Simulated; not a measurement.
# As_C (−1) in a 128-atom cell of C (Fd-3m)

How does the lattice of C (Fd-3m) respond to As_C at charge −1, and which states lie at the filling edge? The model is a cell of 128 host atoms with 1 C taken out and 1 As put in.

Program: an electronic-structure code. Level of theory: plane-wave PAW DFT, PBEsol; relaxation and single points of a defect supercell at fixed charge in a uniform background. Results are calculated unless marked as measured.

### 1. Set-up

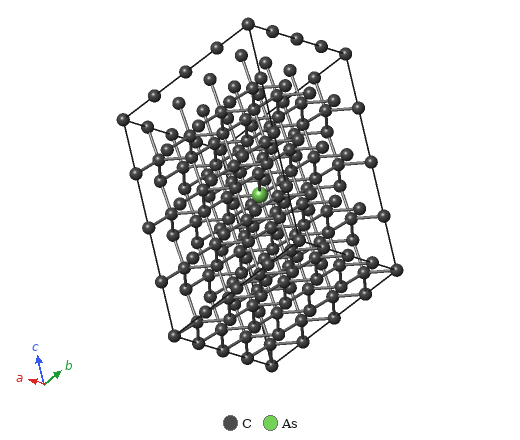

Start, viewed slightly off an axis; carbon dark grey, arsenic green. Bonds to atoms that aren't drawn are left out. Some periodic images of atoms are drawn too.

The cell holds 128 atoms: 127 C and 1 As. Cell: a = 10.052 Å, b = 10.052 Å, c = 10.052 Å, α = 60.0°, β = 60.0°, γ = 60.0°. It derives from C (space group Fd-3m). Nearest the centre at fractional (0.500, 0.500, 0.500): As85 at 0.00 Å, C86 at 1.54 Å, C54 at 1.54 Å, C78 at 1.54 Å, C84 at 1.54 Å, C53 at 2.51 Å, C55 at 2.51 Å, C83 at 2.51 Å. The cell carries charge −1.

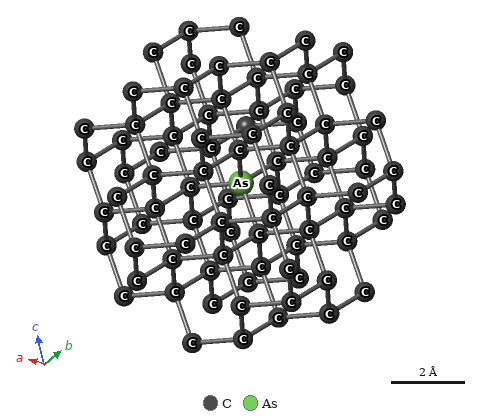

The atoms within 5 Å of the centre.

Known beforehand: the electronic dielectric constant, 5.87, and the static one, 5.87, from a response run on this crystal (DFPT, PBEsol) at that run's own cell.

The cell's shortest repeat is 10.1 Å.

The run is spin-polarised, with the moment locked to 2 μB.

### 2. Geometry, PBEsol

Each atom starts 0.05 Å or so off its site in a random direction: a symmetric start keeps its symmetry, and would miss off-centre moves and Jahn–Teller distortions. Forces are taken at one point at (¼, ¼, ¼). The cell holds 1 electron more than the neutral one, with a uniform background that keeps it neutral on the whole. The moment is locked at 2 μB to get this spin state; other moments, where tried, are runs of their own.

qm1_M2.relax/input.yaml reads:

```yaml
crystal:
  lattice:
    - [0.0, 7.10752372, 7.10752372]
    - [7.10752372, 0.0, 7.10752372]
    - [7.10752372, 7.10752372, 0.0]
  atoms:
    - { symbol: C, position: [0.0, 0.0, 0.0] }
    - { symbol: C, position: [0.0625, 0.0625, 0.0625] }
[... 19 atom lines left out ...]
    - { symbol: C, position: [0.0625, 0.5625, 0.5625] }
[... 1 atom line left out ...]
    - { symbol: C, position: [0.0625, 0.5625, 0.8125] }
[... 21 atom lines left out ...]
    - { symbol: C, position: [0.3125, 0.3125, 0.5625] }
    - { symbol: C, position: [0.25, 0.25, 0.75] }
    - { symbol: C, position: [0.3125, 0.3125, 0.8125] }
[... 3 atom lines left out ...]
    - { symbol: C, position: [0.3125, 0.5625, 0.3125] }
    - { symbol: C, position: [0.25, 0.5, 0.5] }
    - { symbol: C, position: [0.3125, 0.5625, 0.5625] }
    - { symbol: C, position: [0.25, 0.5, 0.75] }
    - { symbol: C, position: [0.3125, 0.5625, 0.8125] }
[... 2 atom lines left out ...]
    - { symbol: C, position: [0.25, 0.75, 0.25] }
    - { symbol: C, position: [0.3125, 0.8125, 0.3125] }
    - { symbol: C, position: [0.25, 0.75, 0.5] }
    - { symbol: C, position: [0.3125, 0.8125, 0.5625] }
    - { symbol: C, position: [0.25, 0.75, 0.75] }
[... 6 atom lines left out ...]
    - { symbol: C, position: [0.5625, 0.0625, 0.5625] }
[... 1 atom line left out ...]
    - { symbol: C, position: [0.5625, 0.0625, 0.8125] }
[... 3 atom lines left out ...]
    - { symbol: C, position: [0.5625, 0.3125, 0.3125] }
    - { symbol: C, position: [0.5, 0.25, 0.5] }
    - { symbol: C, position: [0.5625, 0.3125, 0.5625] }
    - { symbol: C, position: [0.5, 0.25, 0.75] }
    - { symbol: C, position: [0.5625, 0.3125, 0.8125] }
[... 1 atom line left out ...]
    - { symbol: C, position: [0.5625, 0.5625, 0.0625] }
    - { symbol: C, position: [0.5, 0.5, 0.25] }
    - { symbol: C, position: [0.5625, 0.5625, 0.3125] }
    - { symbol: As, position: [0.5, 0.5, 0.5] }
    - { symbol: C, position: [0.5625, 0.5625, 0.5625] }
    - { symbol: C, position: [0.5, 0.5, 0.75] }
    - { symbol: C, position: [0.5625, 0.5625, 0.8125] }
[... 1 atom line left out ...]
    - { symbol: C, position: [0.5625, 0.8125, 0.0625] }
    - { symbol: C, position: [0.5, 0.75, 0.25] }
    - { symbol: C, position: [0.5625, 0.8125, 0.3125] }
    - { symbol: C, position: [0.5, 0.75, 0.5] }
    - { symbol: C, position: [0.5625, 0.8125, 0.5625] }
[... 7 atom lines left out ...]
    - { symbol: C, position: [0.8125, 0.0625, 0.5625] }
[... 4 atom lines left out ...]
    - { symbol: C, position: [0.75, 0.25, 0.25] }
    - { symbol: C, position: [0.8125, 0.3125, 0.3125] }
    - { symbol: C, position: [0.75, 0.25, 0.5] }
    - { symbol: C, position: [0.8125, 0.3125, 0.5625] }
    - { symbol: C, position: [0.75, 0.25, 0.75] }
[... 2 atom lines left out ...]
    - { symbol: C, position: [0.8125, 0.5625, 0.0625] }
    - { symbol: C, position: [0.75, 0.5, 0.25] }
    - { symbol: C, position: [0.8125, 0.5625, 0.3125] }
    - { symbol: C, position: [0.75, 0.5, 0.5] }
[... 5 atom lines left out ...]
    - { symbol: C, position: [0.75, 0.75, 0.25] }
[... 4 atom lines left out ...]
    - { symbol: C, position: [0.8125, 0.8125, 0.8125] }
  host:
    repeats: [4, 4, 4]
    atoms:
      - { symbol: C, position: [0.0, 0.0, 0.0] }
      - { symbol: C, position: [0.25, 0.25, 0.25] }
total_charge: -1
basis:
  ecutwfc: 420
  xc_grid: 2
hamiltonian:
  xc: pbesol
  pseudopotentials: { kind: paw, paw: { folder: soft_1 }, xc_functional: pbe }
kpoints:
  mp_grid: { grid: [1, 1, 1], shift: [0.25, 0.25, 0.25] }
magnetization:
  spin_polarized: true
  initial_magnetization: 2
  spin_locking: { lock_magnetization: hard }
scf:
  occupations: { method: fixed }
  max_iter: 80
output:
  forces: true
  charged_corrections:
    epsilon: 5.87
    static_epsilon: 5.87
    defect_position: [0.5, 0.5, 0.5]
relax:
  f_tol: 0.02
  max_steps: 80
  random_displacement: { amplitude: 0.05, seed: 2112 }
checkpoint:
  write: "../qm1_M2.relax.run"
  compress: false
  write_wavefunctions: true
  write_every: 100000
```

Command:

```bash
> dft run input.yaml --threads 4 --pin off --max-ram 7536MiB --backend cpu --events-out ev --progress --plain --runs-dir out
```

Numbers of over 12 decimals in the logs are rounded to 6 here.

Output:

```text
[... repeated set-up lines and file paths are left out, and long positions are rounded to six places ...]
Engine: dft, aarch64-unknown-linux-gnu
Pseudopotentials: kind: paw
Pseudopotential: C, paw, valence charge 4, recommended cutoff 420 eV (normal), soft_1/C.paw
Pseudopotential: As, paw, valence charge 15, recommended cutoff 420 eV (normal), soft_1/As.paw
Functional definition: PBEsol
  exchange = pbesol_x
  correlation = pbesol_c
Crystal: 128 atoms, lattice volume = 718.100 Å³
Basis set: ecut = 420 eV, 14163 PW (Γ), exchange–correlation on 144×144×144 points (8 copies of the dense FFT grid, shifted against one another)
Bands: 391, of which v1, the nominal top of the filled ones, is band 262 counted from 1 (261 counted from 0)
Symmetry: 1 space group operations
k-points: 1
Non-local potential: C, projectors of the file, l = 0: 2, l = 1: 2, l = 2: 1
Non-local potential: As, projectors of the file, l = 0: 2, l = 1: 2, l = 2: 3, l = 3: 1
PAW form: soft (Blöchl's): semilocal exchange-correlation on the pseudo side does not see the compensation charge
PAW frozen core: C, regenerated for the run's functional, and the local potential with it (the file was generated under x = pbe(κ = 0.804, μ = 0.219515), c = pbe(β = 0.066725))
PAW frozen core: As, regenerated for the run's functional, and the local potential with it (the file was generated under x = pbe(κ = 0.804, μ = 0.219515), c = pbe(β = 0.066725))
PAW one-centre angular grid: C, 110 points (default); XC on 64 Gauss nodes
PAW one-centre angular grid: As, 590 points (default); XC on 64 Gauss nodes
Initial density: superposition of atomic densities (chi_scale 0.1, normalization cell)
Starting moments: Σ|m| = 2 μB on 128 of 128 sites
Initial wavefunctions: pseudopotential atomic-orbital guess
Functional: x = pbesol(κ = 0.804, μ = 0.123457), c = pbesol(β = 0.046)
SCF iter   1: F=—  HF=-36134.273637 eV  |F-HF|=—  |Δ(HF+E_count)|=         —  Δρ=7.15e-2 (↑7.09e-2 ↓7.15e-2)  dr2=1.03e2  dr2_m=9.66e-3  M=2.000 μB ∫|m|=2.000 μB  β_m=0.30  ethr=3.10e-3  ⟨swp⟩=4.0  Hψ=2638  notcnv=0  defer=242
preconditioner: auto → Resta (q_TF=auto, 2.589 Å⁻¹)  ε∞=4.3  [insulator: Δε(μ)=0.105 eV  Ē_g=17.261 eV  n_scr=180 (ndim 8)  ℏωp=31.4 eV  f_vac=0.000  ε∞_Penn≈4.3]
spin=Collinear: Resta preconditioning applied to the charge; magnetization (m = ρ↑ − ρ↓) channel mixes plain (no charge-response kernel on spin).
SCF iter   2: F=—  HF=-36115.400445 eV  |F-HF|=—  |Δ(HF+E_count)|=    1.89e1  Δρ=5.17e-2 (↑5.11e-2 ↓5.17e-2)  dr2=5.42e1  dr2_m=6.03e-3  M=2.000 μB ∫|m|=2.000 μB  β_m=0.65  ethr=3.10e-3  ⟨swp⟩=2.0  Hψ=1328  notcnv=0  defer=242
SCF iter   3: F=—  HF=-36094.333438 eV  |F-HF|=—  |Δ(HF+E_count)|=    2.11e1  Δρ=3.99e-3 (↑3.99e-3 ↓3.94e-3)  dr2=2.41e-1  dr2_m=1.86e-3  M=2.000 μB ∫|m|=2.013 μB  β_m=0.75  ethr=3.10e-3  ⟨swp⟩=3.0  Hψ=1089  notcnv=0  defer=249
SCF iter   4: F=—  HF=-36094.446395 eV  |F-HF|=—  |Δ(HF+E_count)|=   1.13e-1  Δρ=1.38e-3 (↑1.38e-3 ↓1.37e-3)  dr2=2.94e-2  dr2_m=6.30e-5  M=2.000 μB ∫|m|=2.017 μB  β_m=0.82  ethr=4.60e-5  ⟨swp⟩=4.0  Hψ=1321  notcnv=0  defer=254
SCF iter   5: F=—  HF=-36094.461283 eV  |F-HF|=—  |Δ(HF+E_count)|=   1.49e-2  Δρ=2.33e-4 (↑2.33e-4 ↓2.26e-4)  dr2=1.35e-3  dr2_m=4.56e-6  M=2.000 μB ∫|m|=2.019 μB  β_m=0.82  ethr=5.62e-6  ⟨swp⟩=3.0  Hψ=1070  notcnv=0  defer=254
SCF iter   6: F=—  HF=-36094.461009 eV  |F-HF|=—  |Δ(HF+E_count)|=   2.73e-4  Δρ=7.74e-5 (↑7.74e-5 ↓6.40e-5)  dr2=1.38e-4  dr2_m=2.96e-6  M=2.000 μB ∫|m|=2.019 μB  β_m=0.87  ethr=2.57e-7  ⟨swp⟩=2.5  Hψ=1070  notcnv=0  defer=254
SCF iter   7: F=—  HF=-36094.461041 eV  |F-HF|=—  |Δ(HF+E_count)|=   3.14e-5  Δρ=2.32e-5 (↑2.32e-5 ↓2.14e-5)  dr2=1.30e-5  dr2_m=6.33e-8  M=2.000 μB ∫|m|=2.019 μB  β_m=0.84  ethr=2.63e-8  ⟨swp⟩=2.5  Hψ=1066  notcnv=0  defer=254
SCF iter   8: F=-36094.461040 eV  HF=-36094.461040 eV  |F-HF|=4.42e-7  |Δ(HF+E_count)|=   8.64e-7  Δρ=4.72e-6 (↑4.72e-6 ↓4.71e-6)  dr2=5.10e-7  dr2_m=3.82e-9  M=2.000 μB ∫|m|=2.019 μB  ethr=1.91e-9  ⟨swp⟩=3.5  Hψ=1839  notcnv=0
SCF 1 converged in 8 iterations: F = -36094.461040 eV  dr2 = 5.10e-7
  greatest PAW one-centre occupation: 1.000 electrons in one spin orbital (limit 2), on the As atom at site 84 (counted from 0), in its partial waves of l = 2
relax step   1: F+E_penalty+E_count = -36094.46103958 eV  Δ(F+E_penalty+E_count) = +0.000e0 eV  max|allowed force component| = 1.266e1 eV/Å  Δτ_max = 0.0000 Å  (8 SCF iters, dr2 threshold 1.00e-5 eV, accepted)
[... the SCF cycles and remarks between the steps are left out from here to the last step ...]
relax step   2: F+E_penalty+E_count = -36104.78695501 eV  Δ(F+E_penalty+E_count) = -1.033e1 eV  max|allowed force component| = 5.073e0 eV/Å  Δτ_max = 0.1377 Å  (6 SCF iters, dr2 threshold 1.00e-4 eV, accepted)
relax step   3: F+E_penalty+E_count = -36106.95902561 eV  Δ(F+E_penalty+E_count) = -2.172e0 eV  max|allowed force component| = 8.777e-1 eV/Å  Δτ_max = 0.1428 Å  (8 SCF iters, dr2 threshold 1.00e-4 eV, accepted)
relax step   4: F+E_penalty+E_count = -36107.04741026 eV  Δ(F+E_penalty+E_count) = -8.838e-2 eV  max|allowed force component| = 4.716e-1 eV/Å  Δτ_max = 0.0537 Å  (6 SCF iters, dr2 threshold 4.81e-5 eV, accepted)
relax step   5: F+E_penalty+E_count = -36107.08506373 eV  Δ(F+E_penalty+E_count) = -3.765e-2 eV  max|allowed force component| = 1.607e-1 eV/Å  Δτ_max = 0.0207 Å  (5 SCF iters, dr2 threshold 1.39e-5 eV, accepted)
relax step   6: F+E_penalty+E_count = -36107.08831791 eV  Δ(F+E_penalty+E_count) = -3.254e-3 eV  max|allowed force component| = 1.048e-1 eV/Å  Δτ_max = 0.0065 Å  (5 SCF iters, dr2 threshold 3.00e-6 eV, accepted)
relax step   7: F+E_penalty+E_count = -36107.08872961 eV  Δ(F+E_penalty+E_count) = -4.117e-4 eV  max|allowed force component| = 5.712e-2 eV/Å  Δτ_max = 0.0024 Å  (5 SCF iters, dr2 threshold 1.27e-6 eV, accepted)
relax step   8: F+E_penalty+E_count = -36107.08901180 eV  Δ(F+E_penalty+E_count) = -2.822e-4 eV  max|allowed force component| = 3.854e-2 eV/Å  Δτ_max = 0.0027 Å  (5 SCF iters, dr2 threshold 9.69e-7 eV, accepted)
relax step   9: F+E_penalty+E_count = -36107.08934846 eV  Δ(F+E_penalty+E_count) = -3.367e-4 eV  max|allowed force component| = 2.722e-2 eV/Å  Δτ_max = 0.0052 Å  (6 SCF iters, dr2 threshold 4.41e-7 eV, accepted)
relax step  10: F+E_penalty+E_count = -36107.08944321 eV  Δ(F+E_penalty+E_count) = -9.474e-5 eV  max|allowed force component| = 3.053e-2 eV/Å  Δτ_max = 0.0017 Å  (5 SCF iters, accepted)
relax step  11: F+E_penalty+E_count = -36107.08945961 eV  Δ(F+E_penalty+E_count) = -1.641e-5 eV  max|allowed force component| = 9.907e-3 eV/Å  Δτ_max = 0.0011 Å  (4 SCF iters, dr2 threshold 4.65e-7 eV, accepted)
relax step  12: F+E_penalty+E_count = -36107.08945962 eV  Δ(F+E_penalty+E_count) = -3.412e-9 eV  max|allowed force component| = 9.901e-3 eV/Å  Δτ_max = 0.0000 Å  (3 SCF iters, accepted)
relax step  13: F+E_penalty+E_count = -36107.08947311 eV  Δ(F+E_penalty+E_count) = -1.350e-5 eV  max|allowed force component| = 5.882e-3 eV/Å  Δτ_max = 0.0005 Å  (5 SCF iters, accepted)
SCF iter   1: F=—  HF=-36107.089477 eV  |F-HF|=—  |Δ(HF+E_count)|=         —  Δρ=1.37e-5 (↑1.37e-5 ↓1.33e-5)  dr2=3.85e-6  dr2_m=3.61e-8  M=2.000 μB ∫|m|=2.025 μB  β_m=0.30  ethr=1.07e-8  ⟨swp⟩=4.5  Hψ=1427  notcnv=0  defer=248
SCF iter   2: F=—  HF=-36107.089476 eV  |F-HF|=—  |Δ(HF+E_count)|=   6.56e-7  Δρ=9.26e-6 (↑9.26e-6 ↓9.02e-6)  dr2=1.51e-6  dr2_m=1.87e-8  M=2.000 μB ∫|m|=2.025 μB  β_m=0.56  ethr=7.35e-10  ⟨swp⟩=1.5  Hψ=799  notcnv=0  defer=248
iter 3 did not close the SCF: its close was put off for a magnetic moment that had not settled (scf_convergence_deferred on its scf_iter line)
SCF iter   3: F=-36107.089475 eV  HF=-36107.089475 eV  |F-HF|=1.79e-8  |Δ(HF+E_count)|=   4.54e-7  Δρ=1.66e-6 (↑1.66e-6 ↓1.53e-6)  dr2=4.23e-8  dr2_m=1.34e-9  M=2.000 μB ∫|m|=2.025 μB  β_m=0.63  ethr=1.91e-11  ⟨swp⟩=2.5  Hψ=2226  notcnv=0
SCF iter   4: F=-36107.089475 eV  HF=-36107.089475 eV  |F-HF|=8.00e-10  |Δ(HF+E_count)|=   8.03e-9  Δρ=3.87e-7 (↑3.87e-7 ↓3.27e-7)  dr2=2.60e-9  dr2_m=1.22e-10  M=2.000 μB ∫|m|=2.025 μB  ethr=8.07e-12  ⟨swp⟩=1.0  Hψ=1848  notcnv=0
SCF 14 converged in 4 iterations: F = -36107.089475 eV  dr2 = 2.60e-9
relax step  14: F+E_penalty+E_count = -36107.08947538 eV  Δ(F+E_penalty+E_count) = -2.271e-6 eV  max|allowed force component| = 3.315e-3 eV/Å  Δτ_max = 0.0002 Å  (4 SCF iters, accepted)
NSCF: frozen V_eff on 1 k-points
the band table was solved once a step of the walk had ended and its energy, with any forces and stress, was formed, with the checks that follow a solve (3692 applications of the Hamiltonian). They found nothing against the state; [...]
SCF converged after 4 iterations
Magnetization: 2.0000 μB (263.0000 up, 261.0000 down)
Absolute magnetization: 2.0266 μB (∫|ρ↑−ρ↓|, with the PAW one-centre terms)
Spin contamination: 0.0006 ħ² per cell (⟨S²⟩ above its minimum at these occupations)
Per-site moments (μB) at R_I (Å): [(0.00274242, 0.633140), (0.00367901, 0.634302), (0.003058, 0.632945), [... 125 left out ...]
Free energy (F): -36107.089475 eV
Harris-Foulkes:  -36107.089475 eV  (|F-HF|=8.00e-10)
Internal energy: -36107.089475 eV  (E = F + TS)
E sigma→0 (E₀):  -36107.089475 eV
Fermi energy:    18.093980 (↑ 18.093980, ↓ 13.607872) eV
--- Per-component energies (eV) ---
  E_band       = 2209.399260
  E_kinetic    = 11621.886998
  E_local      = -8989.595872  (includes V_loc(G=0)·N_el)
  E_nonlocal   = 2538.975466
  E_hartree    = 2866.108781
  E_xc         = -6127.311960
  E_vxc        = -7580.153919  (∫ρ·V_xc dr)
  E_paw        = -14180.525533  (= ΣΔE_a)
  E_vpaw       = -1113.933687  (= ΣTr[D̂ρ^β])
  E_aug_tail   = 0.002586  (compensation charges beyond the density's cutoff)
  E_ewald      = -23840.276132
  E_core_change = 3.646192  (= ΣΔE_core)
  E_smearing   = -0.000000  (= −TS)
  E_closure    = -0.000000  (closes the sum)
  E_deformation_potential = -22.092026  (in the stress; not in F)
  Σ components = -36107.089475   (vs F -36107.089475, Δ=0.00e0)
--- Forces (eV/Å), atoms counted from 1 ---
  atom   1  C      0.00031313    -0.00017442    -0.00020730
  atom   2  C      0.00050105     0.00011445    -0.00009997
  [... 50 atoms left out ...]
  atom  53  C      0.00001378    -0.00005885     0.00027926
  atom  54  C     -0.00038968     0.00011167     0.00226171
  atom  55  C     -0.00006027     0.00020608    -0.00008189
  [... 5 atoms left out ...]
  atom  61  C     -0.00016594    -0.00010271     0.00019205
  [... 16 atoms left out ...]
  atom  78  C     -0.00106193     0.00022440     0.00088857
  atom  79  C      0.00006898     0.00031930    -0.00022696
  [... 4 atoms left out ...]
  atom  84  C     -0.00077630    -0.00031855     0.00123124
  atom  85  As     0.00331463     0.00146299    -0.00247656
  atom  86  C     -0.00131135    -0.00126707     0.00078334
  atom  87  C      0.00053772     0.00065561    -0.00015300
  [... 41 atoms left out ...]
  max |Σ_I F_I| component: 1.91e-5 eV/Å
--- Charged-cell corrections in eV (Makov–Payne, q = -1.000 e, ε = 5.870) ---
  F (periodic)     = -36107.089475  (uncorrected; the corrections below are reported, never added to it)
  E_corr1          = +0.395605  (monopole, q²α_M/2εL)
  F Makov-Payne    = -36106.693870  (F + E_corr1; no measured alignment; for a localised charge, not one spread in a band: unchecked)
  no potential alignment in this run, which stands beside a crystal: run the host's input off dft write-host-input, and read the two finished runs by dft place-levels (neither reads a slab, a wire or a sheet, whose cell leaves a vacuum)
--- Band table (eV) ---
  k-point 0 ↑: bands = ["-22.2284", "-22.2251", "-22.2047", "-22.1577", [... 383 left out ...] "24.6899", "24.7042", "24.7080", "24.7249"]
  k-point 0 ↓: bands = ["-22.2088", "-22.1931", "-22.1523", "-22.1305", [... 383 left out ...] "24.7338", "24.7349", "24.7420", "24.7547"]
--- Relaxed structure (14 steps of the walk, 14 accepted, 0 SCFs on fresh bases) ---
  F+E_penalty+E_count = -36107.08947538 eV   max|allowed force component| = 3.315e-3 eV/Å
  atoms:
    - { symbol: C, position: [-0.000562, -0.000178, 0.000418] }
    - { symbol: C, position: [0.062121, 0.062506, 0.062729] }
    [... 50 atoms left out ...]
    - { symbol: C, position: [0.242739, 0.501973, 0.500948] }
    - { symbol: C, position: [0.281192, 0.574965, 0.572524] }
    - { symbol: C, position: [0.242198, 0.502180, 0.754408] }
    [... 5 atoms left out ...]
    - { symbol: C, position: [0.241902, 0.755342, 0.501274] }
    [... 16 atoms left out ...]
    - { symbol: C, position: [0.574576, 0.281585, 0.572524] }
    - { symbol: C, position: [0.501788, 0.242590, 0.754408] }
    [... 4 atoms left out ...]
    - { symbol: C, position: [0.572286, 0.572680, 0.284055] }
    - { symbol: As, position: [0.495779, 0.496159, 0.501521] }
    - { symbol: C, position: [0.569944, 0.570333, 0.570575] }
    - { symbol: C, position: [0.499792, 0.500182, 0.753806] }
    [... 41 atoms left out ...]
```

Run time: 6.8 min. Hardware: 4 threads of Arm Neoverse V1, shared host; peak memory 3.4 GiB; 27 min of CPU time.

(Part 1 of 2 ends here.)

[Logs are printed without paths, hosts, clocks, repeated set-up lines and the standing remarks that a program may print on its own settings, such as how far it seeks lower states.]

[Hosts, paths, dates, database ids (printed as entryN), source tags and the programs' standing remarks are cut or masked in the printed files.]

[A defect's name tells the site on which it was built; relaxed atoms can leave that site.]

[For some hosts the program warned that the k-mesh of the response run may be too coarse for force constants and the static dielectric constant; such warnings are not shown here.]
